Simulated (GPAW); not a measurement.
Two runs on BP (F-43m).

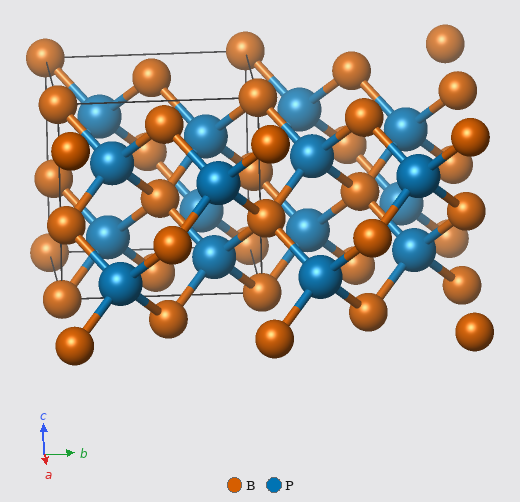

The structure (boron orange, phosphorus blue). Bonds to atoms that aren't drawn are left out. 2×2×1 conventional cells are drawn. Some periodic images of atoms are drawn too.

```xyz
2
Lattice="0.0000 2.2690 2.2690 2.2690 0.0000 2.2690 2.2690 2.2690 0.0000" Properties=species:S:1:pos:R:3 pbc="T T T"
B     0.0000    0.0000    0.0000
P     1.1345    1.1345    1.1345
```

The cell and positions come from the Crystallography Open Database and are kept as given unless a step says otherwise.

The first (GPAW, G0W0 on PBE, PAW, 6×6×6 mesh, 122 bands, screening to 175 eV, Godby-Needs plasmon pole) moved the gap on the mesh from 1.34 eV to 2.00 eV.

Q: What gap does the second give (GPAW, G0W0 with rALDA vertex on PBE, PAW, 6×6×6 mesh, 57 bands, screening to 105 eV, Godby-Needs plasmon pole)?

1.98 eV, that is −0.02 eV from the first. 

These stock PAW sets were not made for GW.

In the G0W0 with rALDA vertex run levels were corrected at 2 k points alone, so a gap called «on the mesh» is the least over those, and an edge elsewhere would be missed.

Wall times in the study that this comes from, which may hold more runs than are used here (GPAW, PBE, BP, 2 atoms, k-mesh 6×6×6, cutoff 600 eV), all on 4 MPI ranks of Intel Xeon Platinum 8559C (Emerald Rapids), shared host:

| run | bands | screening cutoff | frequencies | wall time |
| --- | --- | --- | --- | --- |
| states at fixed density | 132 | – | – | 5.3 s |
| GW | 122 | 175 eV | plasmon pole | 3.5 min |
| GW | 57 | 105 eV | plasmon pole | 40 s |

Each time is that of one step. Some steps read the files of earlier runs, which need not all be listed here.

[Paths, hosts, dates, memory and timing lines, banners, echoed tables and standing remarks are left out of the program output.]

[Logs are printed without paths, hosts, clocks, repeated set-up lines and the standing remarks that a program may print on its own settings, such as how far it seeks lower states.]

[Runs of the session that timed out or met a known fault of the program may be left out.]

[Hosts, paths, dates, database ids (printed as entryN), source tags and the programs' standing remarks are cut or masked in the printed files.]
